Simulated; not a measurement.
# Which transitions make the dielectric constant of RbCl?

RbCl (space group Fm3̄m, No. 225), with a = 6.548 Å. The program computed the response with r²SCAN, for independent particles, on a mesh of 8 × 8 × 8 k-points, with Gaussian lines of 0.17 eV full width.

By the Kramers–Kronig relation, ε₂ at all energies fixes ε₁ at zero, which with the ions held still is ε∞.

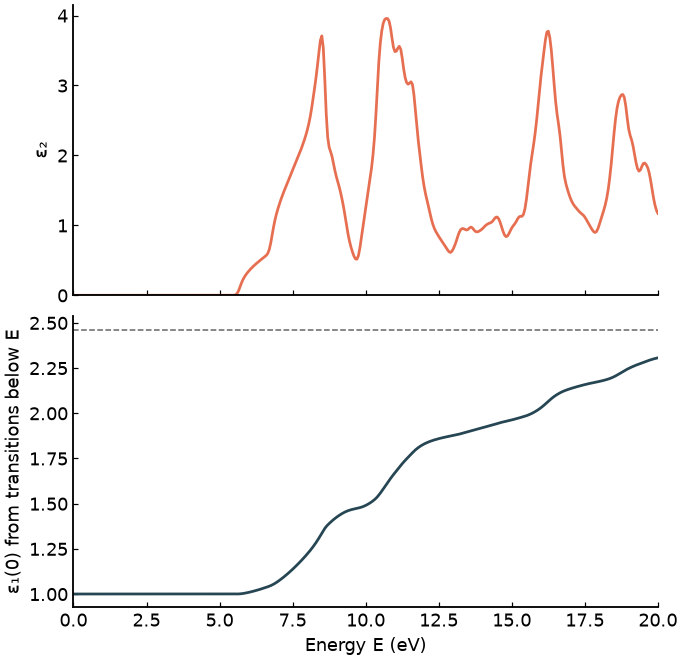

The lower curve adds up the transitions by ε₁(0) = 1 + (2/π) ∫ ε₂(E)/E dE, from zero to the energy on the axis. The dashed line marks where the run's own curve of ε₁ starts, 2.46. Half of what exceeds 1 is reached at 11.3 eV; transitions above 15 eV add 0.50. The integral ends at 2.31; the missing 0.16 belongs to transitions beyond the plot. Weighted with E instead of 1/E, the same integral counts electrons: up to 20 eV it comes to 10.2 electrons for each RbCl.

Local fields, left out here, as a rule lower ε∞. No excitons are included, and in a crystal with so wide a gap they dominate the measured onset. Since r²SCAN tends to underestimate gaps, a measured ε∞ is probably lower.

Measured cost: 6.1 s on 4 threads of Intel Xeon Platinum 8488C (Sapphire Rapids), shared host (SCF and optical response, r2SCAN, RbCl, 2 atoms, k-mesh 6×6×6, cutoff 500 eV, dense mesh 8×8×8).
